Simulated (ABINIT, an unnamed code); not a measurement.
# YbP (Fm-3m): phonons and their coupling to the electrons, part 2 of 5

Aim: phonons of metallic YbP (Fm-3m) and how strongly they couple to the electrons.

ABINIT 10.8.3; DFT PBE, scalar-relativistic, plane waves, PseudoDojo norm-conserving, 4f in core pseudopotentials.

So far. Step 4 (Ground state): The cell stands at -3.6 GPa: the relaxation ran with a smoothed and higher cutoff, and the difference is a stress of the finite basis. A stress of this size shows a cutoff too low for these files. Step 5 (Linear response at Γ): The acoustic modes at Γ come out as far as 1.1 cm⁻¹ from zero, where they should vanish, a small numerical error. The relaxed cell has a = 5.551 Å (conventional setting).

## Step 6: Phonons on a q mesh

Linear response treats each wavevector of the 4×4×4 mesh in the unit cell; the first-order potentials are kept for the electron-phonon matrix elements.

File dfpt_q.abi:

```
ndtset 7

# wavevectors
qpt1 0.25 0.0 0.0
qpt2 0.5 0.0 0.0
qpt3 0.25 0.25 0.0
qpt4 0.5 0.25 0.0
qpt5 -0.25 0.25 0.0
qpt6 0.5 0.5 0.0
qpt7 -0.25 0.5 0.25

# displacements
getwfk_filepath "gso_WFK"
getwfq_filepath "gso_WFK"
kptopt 3
nqpt 1
rfphon 1
rfatpol 1 2
rfdir 1 1 1
tolvrs 1.0d-10
prtwf 0
prtpot 1

# basis, mesh and filling
ecut 19.0
ngkpt 8 8 8
nshiftk 1
shiftk 0.0 0.0 0.0
istwfk *1
occopt 7
tsmear 0.01
nband 14
nstep 100
diemac 1000000.0
prtebands 0
prtgsr 0

# cell and atoms
acell 7.417777994 7.417777994 7.417777994
rprim 
    0.0 0.7071067812 0.7071067812
    0.7071067812 0.0 0.7071067812
    0.7071067812 0.7071067812 0.0
ntypat 2
znucl 70 15
natom 2
typat 1 2
xred 
    0.5 0.5 0.5
    0.0 0.0 0.0
pp_dirpath "./pseudo"
pseudos "Yb.upf, P.upf"
```

The run is started by

```sh
$ OMP_NUM_THREADS=1 mpirun -n 8 abinit dfpt_q.abi > dfpt_q.log
```

Numbers of over 12 decimals in the logs are rounded to 6 here.

dfpt_q.abo, the main output file:

```text
[banners, grids, parts of the stress and lines that vanish by symmetry left out]
- input  file    -> dfpt_q.abi
- output file    -> dfpt_q.abo
- root for input  files -> dfpt_qi
[...]
DATASET    1 : space group Fm -3 m (#225); Bravais cF (face-center cubic)
[...]
nfft =       27000          nkpt =         512
[...]
DATASET    2 : space group Fm -3 m (#225); Bravais cF (face-center cubic)
[...]
nfft =       27000          nkpt =         512
[...]
DATASET    3 : space group Fm -3 m (#225); Bravais cF (face-center cubic)
[...]
nfft =       27000          nkpt =         512
[...]
DATASET    4 : space group Fm -3 m (#225); Bravais cF (face-center cubic)
[...]
nfft =       27000          nkpt =         512
[...]
DATASET    5 : space group Fm -3 m (#225); Bravais cF (face-center cubic)
[...]
nfft =       27000          nkpt =         512
[...]
DATASET    6 : space group Fm -3 m (#225); Bravais cF (face-center cubic)
[...]
nfft =       27000          nkpt =         512
[...]
DATASET    7 : space group Fm -3 m (#225); Bravais cF (face-center cubic)
[...]
nfft =       27000          nkpt =         512
[...]
== DATASET  1 ==================================================================
[...]
cutoff_energies: {ecut:  19.0, pawecutdg:  -1.0, }
[...]
Perturbation : displacement of atom   1   along direction   1
[...]
-ETOT  1   7.150509     -1.546E+03 4.039E+00 2.345E+04
 ETOT  2   5.250909     -1.900E+00 1.054E-01 4.248E+02
 ETOT  3   5.225934     -2.498E-02 3.059E-03 2.070E+02
 ETOT  4   5.214899     -1.104E-02 2.677E-04 1.503E+01
 ETOT  5   5.214131     -7.688E-04 9.040E-06 5.205E-01
[...]
At SCF step   11       vres2   =  5.12E-11 < tolvrs=  1.00E-10 =>converged.
[...]
Perturbation : displacement of atom   1   along direction   2
[...]
-ETOT  1   3.807807     -1.370E+03 4.570E+00 4.108E+02
[...]
At SCF step   10       vres2   =  1.07E-11 < tolvrs=  1.00E-10 =>converged.
[...]
Perturbation : displacement of atom   2   along direction   1
[...]
-ETOT  1   16.582717809466     -2.186E+02 1.287E+00 1.874E+05
[...]
At SCF step   12       vres2   =  6.78E-12 < tolvrs=  1.00E-10 =>converged.
[...]
Perturbation : displacement of atom   2   along direction   2
[...]
-ETOT  1   4.794224     -1.933E+02 1.093E+00 1.684E+03
[...]
At SCF step   10       vres2   =  1.70E-11 < tolvrs=  1.00E-10 =>converged.
[...]
Phonon wavevector (reduced coordinates) :  0.25000  0.00000  0.00000
 Phonon energies in Hartree :
[...]
Phonon frequencies in cm-1    :
-  7.002947E+01  7.002947E+01  1.052678E+02  2.472423E+02  2.472423E+02
-  3.045289E+02
[...]
== DATASET  2 ==================================================================
[...]
cutoff_energies: {ecut:  19.0, pawecutdg:  -1.0, }
[...]
- 15.00000   5.00000  171031                  znucl, zion, pspdat
[...]
Perturbation : displacement of atom   1   along direction   1
[...]
-ETOT  1   6.200279     -1.448E+03 4.291E+00 3.069E+03
[...]
At SCF step   11       vres2   =  3.87E-12 < tolvrs=  1.00E-10 =>converged.
[...]
Perturbation : displacement of atom   1   along direction   2
[...]
-ETOT  1   6.595469     -1.475E+03 3.510E+00 5.507E+03
[...]
At SCF step   10       vres2   =  3.07E-12 < tolvrs=  1.00E-10 =>converged.
[...]
Perturbation : displacement of atom   2   along direction   1
[...]
-ETOT  1   8.243342     -2.065E+02 1.271E+00 9.992E+03
[...]
At SCF step   10       vres2   =  3.18E-11 < tolvrs=  1.00E-10 =>converged.
[...]
Perturbation : displacement of atom   2   along direction   2
[...]
-ETOT  1   7.596187     -2.128E+02 1.226E+00 8.847E+03
[...]
ETOT  9   4.736044     -4.718E-12 1.676E-10 2.144E-10
 ETOT 10   4.736044     -2.188E-12 2.433E-12 4.102E-12
 At SCF step   10       vres2   =  4.10E-12 < tolvrs=  1.00E-10 =>converged.
[...]
Phonon wavevector (reduced coordinates) : -0.25000  0.50000  0.25000
 Phonon energies in Hartree :
[...]
Phonon frequencies in cm-1    :
-  9.555391E+01  9.555391E+01  1.193831E+02  2.766729E+02  2.766729E+02
-  2.851306E+02
[...]
fcart7     0.0000000000E+00  0.0000000000E+00  0.0000000000E+00
       
================================================================================
```

This step gave:

* lowest mode on the q mesh (acoustic ones at the zone centre apart): 61.21 cm⁻¹

Frequencies (cm⁻¹) before the sum rule at the irreducible wavevectors but Γ, which is solved apart; negative means imaginary. Frequencies by wavevector:

```
 q (fractions)  star  mode 1  mode 2  mode 3  mode 4  mode 5  mode 6
      0.25 0 0     8   70.03   70.03   105.3   247.2   247.2   304.5
       0.5 0 0     4    96.2    96.2   155.5   256.9   256.9   317.2
   0.25 0.25 0     6   61.21   61.21   111.8   248.3   248.3     294
    0.5 0.25 0    24   91.22      99   124.8   254.8   272.2   299.4
  -0.25 0.25 0    12   81.92   95.53     135   259.8   268.3   305.2
     0.5 0.5 0     3   83.36   83.36   104.1   246.9   246.9     288
-0.25 0.5 0.25     6   95.55   95.55   119.4   276.7   276.7   285.1
```

## Step 7: Dispersion

anaddb transforms the dynamical matrices to force constants and back along the path; points of the mesh come back as solved, but for the sum rule and, in polar crystals, the LO-TO term at Γ; the rest is interpolation.

File anaddb.abi:

```
ddb_filepath "all_DDB"
output_file "anaddb.abo"
outdata_prefix "anaddb"
ifcflag 1
ngqpt 4 4 4
nqshft 1
q1shft 0.0 0.0 0.0
asr 1
chneut 0
dipdip 0
dipquad 0
quadquad 0
enunit 0
eivec 0
nph1l 62
qph1l 
    0.0 0.0 0.0 1.0
    0.05 0.0 0.05 1.0
    0.1 0.0 0.1 1.0
    0.15 0.0 0.15 1.0
    0.2 0.0 0.2 1.0
    0.25 0.0 0.25 1.0
    0.3 0.0 0.3 1.0
    0.35 0.0 0.35 1.0
    0.4 0.0 0.4 1.0
    0.45 0.0 0.45 1.0
    0.5 0.0 0.5 1.0
    0.5125 0.025 0.5125 1.0
    0.525 0.05 0.525 1.0
    0.5375 0.075 0.5375 1.0
    0.55 0.1 0.55 1.0
    0.5625 0.125 0.5625 1.0
    0.575 0.15 0.575 1.0
    0.5875 0.175 0.5875 1.0
    0.6 0.2 0.6 1.0
    0.6125 0.225 0.6125 1.0
    0.625 0.25 0.625 1.0
    0.375 0.375 0.75 1.0
    0.3375 0.3375 0.675 1.0
    0.3 0.3 0.6 1.0
    0.2625 0.2625 0.525 1.0
    0.225 0.225 0.45 1.0
    0.1875 0.1875 0.375 1.0
    0.15 0.15 0.3 1.0
    0.1125 0.1125 0.225 1.0
    0.075 0.075 0.15 1.0
    0.0375 0.0375 0.075 1.0
    0.0 0.0 0.0 1.0
    0.05 0.05 0.05 1.0
    0.1 0.1 0.1 1.0
    0.15 0.15 0.15 1.0
    0.2 0.2 0.2 1.0
    0.25 0.25 0.25 1.0
    0.3 0.3 0.3 1.0
    0.35 0.35 0.35 1.0
    0.4 0.4 0.4 1.0
    0.45 0.45 0.45 1.0
    0.5 0.5 0.5 1.0
    0.5 0.475 0.525 1.0
    0.5 0.45 0.55 1.0
    0.5 0.425 0.575 1.0
    0.5 0.4 0.6 1.0
    0.5 0.375 0.625 1.0
    0.5 0.35 0.65 1.0
    0.5 0.325 0.675 1.0
    0.5 0.3 0.7 1.0
    0.5 0.275 0.725 1.0
    0.5 0.25 0.75 1.0
    0.5 0.225 0.725 1.0
    0.5 0.2 0.7 1.0
    0.5 0.175 0.675 1.0
    0.5 0.15 0.65 1.0
    0.5 0.125 0.625 1.0
    0.5 0.1 0.6 1.0
    0.5 0.075 0.575 1.0
    0.5 0.05 0.55 1.0
    0.5 0.025 0.525 1.0
    0.5 0.0 0.5 1.0
```

File mrgddb.in:

```
all_DDB
merged
8
dfpt_gammao_DDB
dfpt_qo_DS1_DDB
dfpt_qo_DS2_DDB
dfpt_qo_DS3_DDB
dfpt_qo_DS4_DDB
dfpt_qo_DS5_DDB
dfpt_qo_DS6_DDB
dfpt_qo_DS7_DDB
```

The run is started by

```sh
$ mrgddb < mrgddb.in > mrgddb.log
$ OMP_NUM_THREADS=1 anaddb anaddb.abi > anaddb.log
```

anaddb.abo, the main output file:

```text
[banners, grids, parts of the stress and lines that vanish by symmetry left out]
-outvars_anaddb: echo values of input variables ----------------------

 Flags :
[...]
Phonon wavevector (reduced coordinates) :  0.00000  0.00000  0.00000
 Phonon energies in Hartree :
[...]
Phonon frequencies in cm-1    :
-  0.000000E+00  0.000000E+00  0.000000E+00  2.360251E+02  2.360251E+02
-  2.360251E+02
[...]
Phonon wavevector (reduced coordinates) :  0.05000  0.00000  0.05000
 Phonon energies in Hartree :
[...]
Phonon frequencies in cm-1    :
-  1.646465E+01  1.646465E+01  3.104418E+01  2.372449E+02  2.372449E+02
-  2.417502E+02
[...]
Phonon wavevector (reduced coordinates) :  0.10000  0.00000  0.10000
 Phonon energies in Hartree :
[...]
Phonon frequencies in cm-1    :
-  3.126731E+01  3.126731E+01  5.894158E+01  2.403091E+02  2.403091E+02
-  2.561464E+02
[...]
Phonon wavevector (reduced coordinates) :  0.15000  0.00000  0.15000
 Phonon energies in Hartree :
[...]
Phonon frequencies in cm-1    :
-  4.349905E+01  4.349905E+01  8.201798E+01  2.438697E+02  2.438697E+02
-  2.729768E+02
[...]
Phonon wavevector (reduced coordinates) :  0.20000  0.00000  0.20000
 Phonon energies in Hartree :
[...]
Phonon frequencies in cm-1    :
-  5.324067E+01  5.324067E+01  9.974571E+01  2.467118E+02  2.467118E+02
-  2.865325E+02
  Phonon wavevector (reduced coordinates) :  0.25000  0.00000  0.25000
 Phonon energies in Hartree :
[...]
Phonon frequencies in cm-1    :
-  6.121157E+01  6.121157E+01  1.118281E+02  2.483138E+02  2.483138E+02
-  2.940217E+02
  Phonon wavevector (reduced coordinates) :  0.30000  0.00000  0.30000
 Phonon energies in Hartree :
[...]
Phonon frequencies in cm-1    :
-  6.812145E+01  6.812145E+01  1.178739E+02  2.487803E+02  2.487803E+02
-  2.957183E+02
  Phonon wavevector (reduced coordinates) :  0.35000  0.00000  0.35000
 Phonon energies in Hartree :
[...]
Phonon frequencies in cm-1    :
-  7.417599E+01  7.417599E+01  1.178233E+02  2.484796E+02  2.484796E+02
-  2.938386E+02
  Phonon wavevector (reduced coordinates) :  0.40000  0.00000  0.40000
 Phonon energies in Hartree :
[...]
Phonon frequencies in cm-1    :
-  7.905674E+01  7.905674E+01  1.129913E+02  2.478124E+02  2.478124E+02
-  2.909616E+02
  Phonon wavevector (reduced coordinates) :  0.45000  0.00000  0.45000
 Phonon energies in Hartree :
[...]
Phonon frequencies in cm-1    :
-  8.224968E+01  8.224968E+01  1.068726E+02  2.471754E+02  2.471754E+02
-  2.888073E+02
  Phonon wavevector (reduced coordinates) :  0.50000  0.00000  0.50000
 Phonon energies in Hartree :
[...]
Phonon frequencies in cm-1    :
-  8.336040E+01  8.336040E+01  1.040707E+02  2.469145E+02  2.469145E+02
-  2.880475E+02
  Phonon wavevector (reduced coordinates) :  0.51250  0.02500  0.51250
 Phonon energies in Hartree :
[...]
Phonon frequencies in cm-1    :
-  8.354218E+01  8.385270E+01  1.040185E+02  2.470460E+02  2.476222E+02
-  2.879856E+02
  Phonon wavevector (reduced coordinates) :  0.52500  0.05000  0.52500
 Phonon energies in Hartree :
[...]
Phonon frequencies in cm-1    :
-  8.407864E+01  8.529607E+01  1.038615E+02  2.474352E+02  2.496942E+02
-  2.878005E+02
  Phonon wavevector (reduced coordinates) :  0.53750  0.07500  0.53750
 Phonon energies in Hartree :
[...]
Phonon frequencies in cm-1    :
-  8.494382E+01  8.759703E+01  1.035982E+02  2.480666E+02  2.529847E+02
-  2.874936E+02
[...]
Phonon wavevector (reduced coordinates) :  0.50000  0.47500  0.52500
 Phonon energies in Hartree :
[...]
Phonon frequencies in cm-1    :
-  9.629456E+01  9.635374E+01  1.544780E+02  2.570438E+02  2.576110E+02
-  3.168425E+02
  Phonon wavevector (reduced coordinates) :  0.50000  0.45000  0.55000
 Phonon energies in Hartree :
[...]
Phonon frequencies in cm-1    :
-  9.658972E+01  9.678018E+01  1.516632E+02  2.575406E+02  2.596519E+02
-  3.155482E+02
  Phonon wavevector (reduced coordinates) :  0.50000  0.42500  0.57500
 Phonon energies in Hartree :
[...]
Phonon frequencies in cm-1    :
-  9.702178E+01  9.730205E+01  1.473129E+02  2.583904E+02  2.625995E+02
-  3.134227E+02
  Phonon wavevector (reduced coordinates) :  0.50000  0.40000  0.60000
 Phonon energies in Hartree :
[...]
Phonon frequencies in cm-1    :
-  9.749328E+01  9.770772E+01  1.418924E+02  2.596451E+02  2.659362E+02
-  3.105089E+02
  Phonon wavevector (reduced coordinates) :  0.50000  0.37500  0.62500
 Phonon energies in Hartree :
[...]
Phonon frequencies in cm-1    :
-  9.781901E+01  9.785794E+01  1.359899E+02  2.613933E+02  2.691755E+02
-  3.068648E+02
  Phonon wavevector (reduced coordinates) :  0.50000  0.35000  0.65000
 Phonon energies in Hartree :
[...]
Phonon frequencies in cm-1    :
-  9.756043E+01  9.793050E+01  1.302787E+02  2.637387E+02  2.719629E+02
-  3.025757E+02
[...]
Phonon wavevector (reduced coordinates) :  0.50000  0.02500  0.52500
 Phonon energies in Hartree :
[...]
Phonon frequencies in cm-1    :
-  8.358403E+01  8.447179E+01  1.039666E+02  2.475647E+02  2.479348E+02
-  2.879240E+02
  Phonon wavevector (reduced coordinates) :  0.50000  0.00000  0.50000
 Phonon energies in Hartree :
[...]
Phonon frequencies in cm-1    :
-  8.336040E+01  8.336040E+01  1.040707E+02  2.469145E+02  2.469145E+02
-  2.880475E+02
-
```

Numbers from this step:

- lowest frequency on the path: 0 cm⁻¹

Anaddb. Phonon branches along the path, in cm⁻¹:

```
    point  branch 1  branch 2  branch 3  branch 4  branch 5  branch 6
        Γ         0         0         0       236       236       236
        X        83        83       104       247       247       288
        U        96        99       116       256       282       289
jump to K        96        99       116       256       282       289
        Γ         0         0         0       236       236       236
        L        96        96       156       257       257       317
        W        96        96       119       277       277       285
        X        83        83       104       247       247       288
```

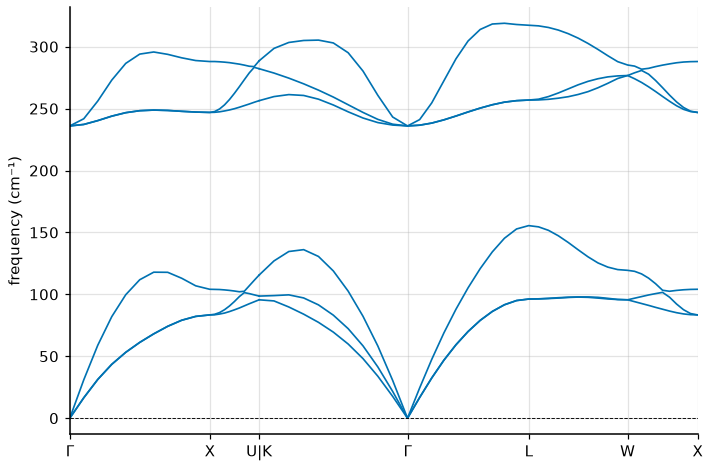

Phonon branches along the path.

All branches are real along the path.

## Step 8: Density of states

Sums over the zone need many more wavevectors than were solved, so the interpolation is sampled on a dense mesh.

File anaddb.abi:

```
ddb_filepath "all_DDB"
output_file "anaddb.abo"
outdata_prefix "anaddb"
ifcflag 1
ngqpt 4 4 4
nqshft 1
q1shft 0.0 0.0 0.0
asr 1
chneut 0
dipdip 0
dipquad 0
quadquad 0
prtdos 2
ng2qpt 14 14 14
dosdeltae 4.5563e-06
ntemper 11
temperinc 100.0
tempermin 0.0
```

The run is started by

```sh
$ OMP_NUM_THREADS=1 anaddb anaddb.abi > anaddb.log
```

anaddb.abo, the main output file:

```text
[banners, grids, parts of the stress and lines that vanish by symmetry left out]
-outvars_anaddb: echo values of input variables ----------------------

 Flags :
     ifcflag         1
 Miscellaneous information :
         asr         1
      chneut         0
 Interatomic Force Constants Inputs :
      dipdip         0
     dipquad         0
    quadquad         0
      ifcana         0
      ifcout         0
 Description of grid 1 :
        brav         1
       ngqpt         4         4         4
      nqshft         1
      q1shft
                     0.00000000E+00  0.00000000E+00  0.00000000E+00
 Phonon DOS information :
   dosdeltae  4.55630000E-06
    dossmear  4.55633525E-06
 Description of grid 2 (Fourier interp. or BZ sampling):
      ng2qpt        14        14        14
      ngrids         4
      q2shft         0.00000000E+00  0.00000000E+00  0.00000000E+00

================================================================================

 read the DDB information and perform some checks

  ==== Info on the Cryst% object ====
 Real(R)+Recip(G) space primitive vectors, cartesian coordinates (Bohr,Bohr^-1):
 R(1)=  0.0000000  5.2451611  5.2451611  G(1)= -0.0953260  0.0953260  0.0953260
 R(2)=  5.2451611  0.0000000  5.2451611  G(2)=  0.0953260 -0.0953260  0.0953260
 R(3)=  5.2451611  5.2451611  0.0000000  G(3)=  0.0953260  0.0953260 -0.0953260
 Unit cell volume ucvol=  2.8860676E+02 bohr^3
 Angles (23,13,12)=  6.00000000E+01  6.00000000E+01  6.00000000E+01 degrees
 Time-reversal symmetry is present
 Reduced atomic positions [iatom, xred, symbol]:
    1)    0.5000000  0.5000000  0.5000000  Yb
    2)    0.0000000  0.0000000  0.0000000   P

 DDB file with 8 blocks has been read.

================================================================================

 Calculation of the interatomic forces

       Homogeneous q point set in the B.Z.
 Grid q points  :       64
  1)   0.00000000E+00  0.00000000E+00  0.00000000E+00
  2)   2.50000000E-01  0.00000000E+00  0.00000000E+00
  3)   5.00000000E-01  0.00000000E+00  0.00000000E+00
  4)  -2.50000000E-01  0.00000000E+00  0.00000000E+00
  5)   0.00000000E+00  2.50000000E-01  0.00000000E+00
  6)   2.50000000E-01  2.50000000E-01  0.00000000E+00
  7)   5.00000000E-01  2.50000000E-01  0.00000000E+00
  8)  -2.50000000E-01  2.50000000E-01  0.00000000E+00
  9)   0.00000000E+00  5.00000000E-01  0.00000000E+00
 10)   2.50000000E-01  5.00000000E-01  0.00000000E+00
 11)   5.00000000E-01  5.00000000E-01  0.00000000E+00
 12)  -2.50000000E-01  5.00000000E-01  0.00000000E+00
 13)   0.00000000E+00 -2.50000000E-01  0.00000000E+00
 14)   2.50000000E-01 -2.50000000E-01  0.00000000E+00
[...]
58)   2.50000000E-01  5.00000000E-01 -2.50000000E-01
 59)   5.00000000E-01  5.00000000E-01 -2.50000000E-01
 60)  -2.50000000E-01  5.00000000E-01 -2.50000000E-01
 61)   0.00000000E+00 -2.50000000E-01 -2.50000000E-01
 62)   2.50000000E-01 -2.50000000E-01 -2.50000000E-01
 63)   5.00000000E-01 -2.50000000E-01 -2.50000000E-01
 64)  -2.50000000E-01 -2.50000000E-01 -2.50000000E-01

 The interatomic forces have been obtained

================================================================================

 Calculation of phonon density of states

 Average speed of sound partial sums:     0.1512764296E-02 (at units)
-                                   =           3.3095 [km/s]

 Debye frequency from partial sums:     0.8922490457E-03 (Ha)
-                                 =     0.5870716699E+01 (THz)
-Debye temperature from partial sums:     0.2817499646E+03 (K)

 Average speed of sound:     0.1804504697E-02 (at units)
-                      =           3.9477 [km/s]

 Debye frequency from DOS:     0.1064321520E-02 (Ha)
-                        =     0.7002899191E+01 (THz)
-Debye temperature from DOS:     0.3360861543E+03 (K)

-
```

Numbers from this step:

```yaml
share_of_modes_beyond_3i_cm_minus1_on_the_dense_interpolated_mesh: 0
zero_point_energy_per_atom: 34.53 meV
heat_capacity_at_300_k: 23.06 J/(mol atoms K)
vibrational_entropy_at_300_k: 32.34 J/(mol atoms K)
```

The phonon density of states has structure finer than the step of the table below, so its rows give means over 20 cm⁻¹, whole bins alone (the curve runs from -30 to 346 cm⁻¹). Peaks (cm⁻¹: height): 100.0: 0.122, 120.0: 0.0337, 258.0: 0.107, 304.0: 0.0410.

Tetrahedra. Phonon density of states against wavenumber; means over each step:

```
wavenumber (cm⁻¹)  phonon density of states (1/cm⁻¹/cell)
                0                                  7.0e-6
               20                                  3.4e-4
               40                                 0.00266
               60                                 0.00986
               80                                  0.0360
              100                                  0.0583
              120                                  0.0260
              140                                  0.0157
              160                                  5.7e-4
              180                                       0
              200                                       0
              220                                       0
              240                                  0.0111
              260                                  0.0743
              280                                  0.0229
              300                                  0.0344
              320                                 0.00755
```

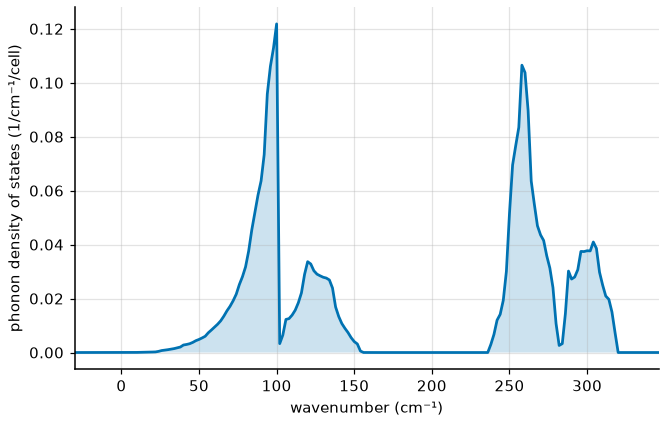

Phonon density of states, plotted against wavenumber.

Harmonic thermodynamic functions per atom, summed over the density of states scaled to three modes an atom; melting is ignored. Thermodynamic functions:

```
T (K)  F_vib (meV/atom)  S (J/mol-atom/K)  C_V (J/mol-atom/K)
    0             34.53                 0                   0
   50             34.02             3.447               7.057
  100             30.33             10.81                14.5
  200             12.28             23.35               21.07
  300            -16.83             32.34               23.06
  400            -53.99              39.1               23.85
  500            -97.39             44.46               24.23
  600            -145.8              48.9               24.44
  700            -198.5             52.68               24.57
  800            -254.9             55.97               24.66
  900            -314.4             58.88               24.72
 1000            -376.8             61.48               24.76
```

At 300 K the heat capacity has reached 92 % of the Dulong-Petit value.

[end of part 2 of 5]

[Host names and launcher messages were left out of these logs when they were recorded.]

[Logs are printed without paths, hosts, clocks, repeated set-up lines and the standing remarks that a program may print on its own settings, such as how far it seeks lower states.]

[Hosts, paths, dates, database ids (printed as entryN), source tags and the programs' standing remarks are cut or masked in the printed files.]
